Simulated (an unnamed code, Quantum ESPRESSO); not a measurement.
# HfO2 (Fm-3m): modes at Γ and the response to a field, part 3 of 3

Which modes does HfO2 (Fm-3m) have at the zone centre?

Quantum ESPRESSO 7.5; DFT LDA, scalar-relativistic, plane waves, JTH PAW pseudopotentials.

So far, mean static dielectric tensor (ions relaxed, fixed cell): step 6 (zone-centre analysis) 30.4.

## (8) The same in the unnamed code

The same cell goes through another code, with its own cutoff. The potentials differ. Its k mesh is centred on Γ.

This step: DFT LDA, scalar-relativistic, plane waves, PseudoDojo norm-conserving pseudopotentials (unnamed code).

input.yaml

```yaml
crystal:
  lattice:
    - [-2.4890385184, 0.0, 2.4890385184]
    - [0.0, 2.4890385184, 2.4890385184]
    - [-2.4890385184, 2.4890385184, 0.0]
  atoms:
    - { symbol: Hf, position: [0.0, 0.0, 0.0] }
    - { symbol: O, position: [0.75, 0.75, 0.75] }
    - { symbol: O, position: [0.25, 0.25, 0.25] }
kpoints:
  mp_grid: { grid: [8, 8, 8] }
hamiltonian:
  xc: lda
  pseudopotentials: { kind: nc, accuracy: standard }
scf:
  occupations: { method: fixed }
output:
  eigenvalues: true
phonons:
  method: dfpt
  dielectric: true
  rigid_motions: translations
```

Launch:

```console
$ dft run input.yaml --threads 4 --pin off --max-ram 8192MiB --backend cpu --events-out ev --progress --plain --runs-dir out
```

The program printed:

```text
Engine: dft, aarch64-unknown-linux-gnu
Pseudopotentials: kind: nc
Pseudopotential: Hf, nc, valence charge 12, recommended cutoff 789.130201 eV (normal), Hf.nc.paw (PseudoDojo's, or run here from an input of PseudoDojo's; its table is named by hamiltonian.pseudopotentials.accuracy)
Pseudopotential: O, nc, valence charge 6, recommended cutoff 1142.878222 eV (normal), O.nc.paw (PseudoDojo's, or run here from an input of PseudoDojo's; its table is named by hamiltonian.pseudopotentials.accuracy)
Functional definition: SPW92
  exchange = slater_x
  correlation = pw_c
Crystal: 3 atoms, lattice volume = 30.841 Å³
Basis set: ecut = 1142.878222 eV, 2733 PW (Γ), exchange–correlation on 80×80×80 points (8 copies of the dense FFT grid, shifted against one another)
Bands: 16, of which v1, the nominal top of the filled ones, is band 12 counted from 1 (11 counted from 0)
Symmetry: 48 space group operations
k-points: 95 of 512 (irreducible under 4 space group operations, time reversal used)
Non-local potential: Hf, projectors of the file, l = 0: 2, l = 1: 2, l = 2: 2, l = 3: 2
Non-local potential: O, projectors of the file, l = 0: 2, l = 1: 2, l = 2: 1
Initial density: superposition of atomic densities (chi_scale 0.1, normalization cell, long waves kept (reshape's long-wave potential 0.00 eV rms))
Initial wavefunctions: pseudopotential atomic-orbital guess
Functional: x = slater, c = lda
SCF iter   1: F=—  HF=-2441.574315 eV  |F-HF|=—  |Δ(HF+E_count)|=         —  Δρ=6.87e-2  dr2=1.31e0  ethr=3.10e-3  ⟨swp⟩=5.2  Hψ=7483  notcnv=0  defer=190
preconditioner: auto → none  [insulator: Δε(μ)=4.414 eV  Ē_g=19.621 eV  n_scr=14 (ndim 8)  ℏωp=31.4 eV  f_vac=0.000  ε∞_Penn≈3.6]
SCF iter   2: F=—  HF=-2441.222135 eV  |F-HF|=—  |Δ(HF+E_count)|=   3.52e-1  Δρ=4.35e-2  dr2=2.95e-1  ethr=3.10e-3  ⟨swp⟩=2.1  Hψ=3208  notcnv=0  defer=190
SCF iter   3: F=—  HF=-2441.154094 eV  |F-HF|=—  |Δ(HF+E_count)|=   6.80e-2  Δρ=1.53e-2  dr2=6.95e-2  ethr=1.23e-3  ⟨swp⟩=3.0  Hψ=3164  notcnv=0  defer=190
SCF iter   4: F=—  HF=-2441.137686 eV  |F-HF|=—  |Δ(HF+E_count)|=   1.64e-2  Δρ=2.81e-3  dr2=1.51e-3  ethr=2.90e-4  ⟨swp⟩=2.2  Hψ=2349  notcnv=0  defer=190
SCF iter   5: F=—  HF=-2441.137502 eV  |F-HF|=—  |Δ(HF+E_count)|=   1.84e-4  Δρ=3.42e-4  dr2=2.26e-5  ethr=6.28e-6  ⟨swp⟩=3.3  Hψ=3278  notcnv=0  defer=190
SCF iter   6: F=—  HF=-2441.137494 eV  |F-HF|=—  |Δ(HF+E_count)|=   7.32e-6  Δρ=6.39e-5  dr2=2.76e-7  ethr=9.41e-8  ⟨swp⟩=2.6  Hψ=2775  notcnv=0  defer=188
SCF iter   7: F=—  HF=-2441.137502 eV  |F-HF|=—  |Δ(HF+E_count)|=   8.10e-6  Δρ=5.33e-6  dr2=2.65e-9  ethr=1.15e-9  ⟨swp⟩=3.5  Hψ=3639  notcnv=0  defer=186
SCF iter   8: F=-2441.137502 eV  HF=-2441.137502 eV  |F-HF|=8.19e-12  |Δ(HF+E_count)|=  1.78e-10  Δρ=3.54e-7  dr2=1.43e-11  ethr=1.00e-12  ⟨swp⟩=14.6  Hψ=13468  notcnv=0
SCF 1 converged in 8 iterations: F = -2441.137502 eV  dr2 = 1.43e-11
DFPT response loops at Γ: preconditioner auto → none (the input reference at scf.mixing.eps_inf says where Resta's filter doesn't serve); β = 0.50; Broyden in place of MSR1
SCF converged after 8 iterations
Free energy (F): -2441.137502 eV
Harris-Foulkes:  -2441.137502 eV  (|F-HF|=8.19e-12)
Internal energy: -2441.137502 eV  (E = F + TS)
E sigma→0 (E₀):  -2441.137502 eV
Fermi energy:    12.880364 eV
--- Per-component energies (eV) ---
  E_band       = -93.856259
  E_kinetic    = 1004.231130
  E_local      = -1235.278427  (includes V_loc(G=0)·N_el)
  E_nonlocal   = -78.964470
  E_hartree    = 361.834316
  E_xc         = -613.125933
  E_vxc        = -507.513078  (∫ρ·V_xc dr)
  E_ewald      = -1879.834118
  E_smearing   = -0.000000  (= −TS)
  E_closure    = 0.000000  (closes the sum)
  Σ components = -2441.137502   (vs F -2441.137502, Δ=0.00e0)
--- Band table (eV; the first three rows and the last of 95) ---
  k-point 0: bands = [... 8 lower, 7.1342, 12.2376, 12.2376, 12.2376, 16.7568, 16.7568, 19.0251, 23.9764]
  k-point 1: bands = [... 8 lower, 7.6118, 11.7764, 11.9213, 11.9213, 17.0894, 17.0894, 19.6162, 23.1797]
  k-point 2: bands = [... 8 lower, 8.6972, 10.8481, 11.3660, 11.3660, 17.5787, 17.5787, 20.1661, 22.6108]
  k-point 94: bands = [... 8 lower, 9.2761, 11.2159, 11.2159, 12.8804, 16.6521, 18.5745, 20.0452, 21.4920]
--- Phonons (Γ-DFPT): 2 representative perturbations + reference, on 95 of 512 k-points (Σ response iterations 6) ---
  k mesh reduced under 4 symmetry operations, with k and −k counted as one. Each operation leaves every solved perturbation unchanged. A smaller set is not considered because the run solves the response to a homogeneous field
  ASR residual: 3.318e-4 → 0.000e0 eV/Å²; symmetrization residual: 1.115e-6 eV/Å²
  ASR residual per site (eV/Å²): 1.31e-4 3.32e-4 3.32e-4
  Γ frequencies (cm⁻¹): 0.00 0.00 0.00 248.38 248.38 248.38 602.49 602.49 602.49
  ε∞ (high-frequency dielectric tensor):
        5.231258    -0.000000     0.000000
        0.000000     5.231258    -0.000000
        0.000000     0.000000     5.231258
  ε⁰ (static dielectric tensor: ions relaxed, cell fixed):
       34.495239    -0.000000     0.000000
       -0.000000    34.495239     0.000000
        0.000000     0.000000    34.495239
  ε⁰ − ε∞ (ionic part):
       29.263980    -0.000000     0.000000
       -0.000000    29.263980     0.000000
        0.000000     0.000000    29.263980
  softest optical mode at Γ: 248.38 cm⁻¹; the repairs (sum rule, projections) moved no ω² at Γ by more than (2.41 cm⁻¹)²
  Born effective charges Z* (e; rows j = field, columns β = displacement):
    site 0:
         5.54108    0.00000    0.00000
         0.00000    5.54108   -0.00000
         0.00000    0.00000    5.54108
    site 1:
        -2.77054   -0.00000   -0.00000
         0.00000   -2.77054    0.00000
        -0.00000   -0.00000   -2.77054
    site 2:
        -2.77054   -0.00000   -0.00000
         0.00000   -2.77054    0.00000
        -0.00000    0.00000   -2.77054
  Z* charge neutrality: 2.505e-5 e pre-enforcement
  k-mesh period / interband length: 28.2 Å / 1.32 Å = 21.31 at k = (0.0000, 0.0000, 0.0000), direct gap 4.519 eV — 14 or more, which is no proof of convergence
  optical modes at Γ without the LO–TO term, one row a degenerate level:
      ω (cm⁻¹)  modes    IR ((D/Å)²/amu)
        248.38      3            78.3186
        602.49      3             0.0000
  optical modes at Γ + LO–TO along q̂ = [1.0000, 0.0000, 0.0000]:
      ω (cm⁻¹)  modes    IR ((D/Å)²/amu)
        248.38      2            52.2124
        602.49      3             0.0000
        637.82      1            26.1062
  optical modes at Γ + LO–TO along q̂ = [0.0000, 1.0000, 0.0000]:
      ω (cm⁻¹)  modes    IR ((D/Å)²/amu)
        248.38      2            52.2124
        602.49      3             0.0000
        637.82      1            26.1062
  optical modes at Γ + LO–TO along q̂ = [0.0000, 0.0000, 1.0000]:
      ω (cm⁻¹)  modes    IR ((D/Å)²/amu)
        248.38      2            52.2124
        602.49      3             0.0000
        637.82      1            26.1062
```

Run time: 18 s. Hardware: 4 threads of Arm Neoverse V2, shared host; peak memory 1 GiB; 70 s of CPU time.

This step gave:

```yaml
gap_on_the_k_mesh: 3.772 eV
sum_rule_residual_before_enforcement: 3.32e-4 eV/Å²
miss_of_the_charge_sum_rule: 2.50e-5 e
highest_optical_zone_centre_mode_no_lo_to_term: 602.5 cm⁻¹
lowest_optical_zone_centre_mode: 248.4 cm⁻¹
mean_high_frequency_dielectric_constant: 5.231
largest_born_charge_in_size_third_of_the_trace: 5.541 e
mean_static_dielectric_constant: 34.50
highest_mode_moved_by_the_lo_to_term: 637.8 cm⁻¹
```

Transverse modes. Lines of the infrared spectrum (strongest = 100):

```csv
position (cm⁻¹),label,"IR intensity ((D/Å)²/amu), degenerate modes summed, relative"
248,T1u,100
602,T2g,0.0
```

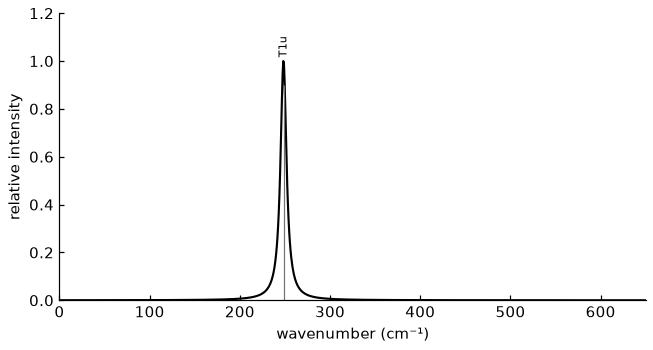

The infrared spectrum, broadened with Lorentzians of width 8 cm⁻¹; bars mark the lines.

## (9) The two compared: QE JTH and the unnamed code, PseudoDojo

Worked out from the results:

| Item | Value |
| --- | --- |
| root-mean-square difference | 14.29 cm⁻¹ |
| largest difference | 19.3 cm⁻¹ |

Optical modes, paired by symmetry label. Frequencies side by side, by row:

```csv
q (reciprocal lattice),mode,QE JTH (cm⁻¹),"unnamed code, PseudoDojo (cm⁻¹)"
0 0 0,4,267.7,248.4
0 0 0,5,267.7,248.4
0 0 0,6,267.7,248.4
0 0 0,7,608.5,602.5
0 0 0,8,608.5,602.5
0 0 0,9,608.5,602.5
```

The two runs side by side. Further quantities:

```csv
quantity,QE JTH,"unnamed code, PseudoDojo"
mean ε∞,5.303,5.231
"largest Born charge in size (e; the first before, the second after the charge sum rule)",5.529,5.541
```

At the zone centre the largest difference (acoustic modes at Γ apart) is 3 % of the highest mode, but 7 % of the mode at 268 cm⁻¹ on which it sits.

## (10) Summary of results

```
space group after relaxation                                           : Fm-3m
volume per atom                                                        : 10.3 Å³
gap on the k-mesh                                                      : 3.73 eV
highest optical zone-centre mode (no LO-TO term)                       : 608.5 cm⁻¹
lowest optical zone-centre mode                                        : 267.7 cm⁻¹
highest mode moved by the LO-TO term                                   : 640.8 cm⁻¹
mean high-frequency dielectric constant                                : 5.30
largest Born charge in size (third of the trace)                       : 5.53 e
mean static dielectric constant                                        : 30.4
imaginary optical modes at the zone centre (no q mesh in this session) : none
largest difference from the unnamed code, PseudoDojo                             : 19.3 cm⁻¹
```

**Reading.** At the LDA level the optical modes of HfO2 (Fm-3m) at the zone centre (no LO-TO term) run from 268 to 609 cm⁻¹. Along the directions run, the highest mode that the macroscopic field moves lies at 641 cm⁻¹. Lattice motion raises the mean dielectric constant from 5.303 to 30.39. The Born charge of O is -2.765 e against a formal charge of -2: displacements drive charge along the bonds, a mark of mixed ionic and covalent bonding and of large LO-TO splittings. Of the 6 optical modes, 3 are infrared active alone and 3 are Raman active alone; inversion symmetry keeps the two sets apart. QE JTH and the unnamed code, PseudoDojo differ by 14.3 cm⁻¹ in the root mean square and by 19.3 cm⁻¹ at most, 3.2 % of the highest mode compared (acoustic modes at Γ left out); the two use different potentials, and the cell was not relaxed for the second set. Left out of this account: BLYP with GBRV ultrasoft, since it is gradient-corrected and no frozen-mode check or second program bears its response out; PBE with GBRV ultrasoft, since it is gradient-corrected and no frozen-mode check or second program bears its response out; PBEsol with GBRV ultrasoft, since it is gradient-corrected and no frozen-mode check or second program bears its response out; vdW-DF2 with PseudoDojo NC, since it is gradient-corrected and no frozen-mode check or second program bears its response out. What is said of the levels holds for those shown. These are harmonic frequencies at zero temperature: anharmonic shifts and linewidths and thermal expansion are left out. Spin-orbit coupling is left out, which can matter for the heavy elements here.

[Host names and launcher messages were left out of these logs when they were recorded.]

[Logs are printed without paths, hosts, clocks, repeated set-up lines and the standing remarks that a program may print on its own settings, such as how far it seeks lower states.]

[Hosts, paths, dates, database ids (printed as entryN), source tags and the programs' standing remarks are cut or masked in the printed files.]
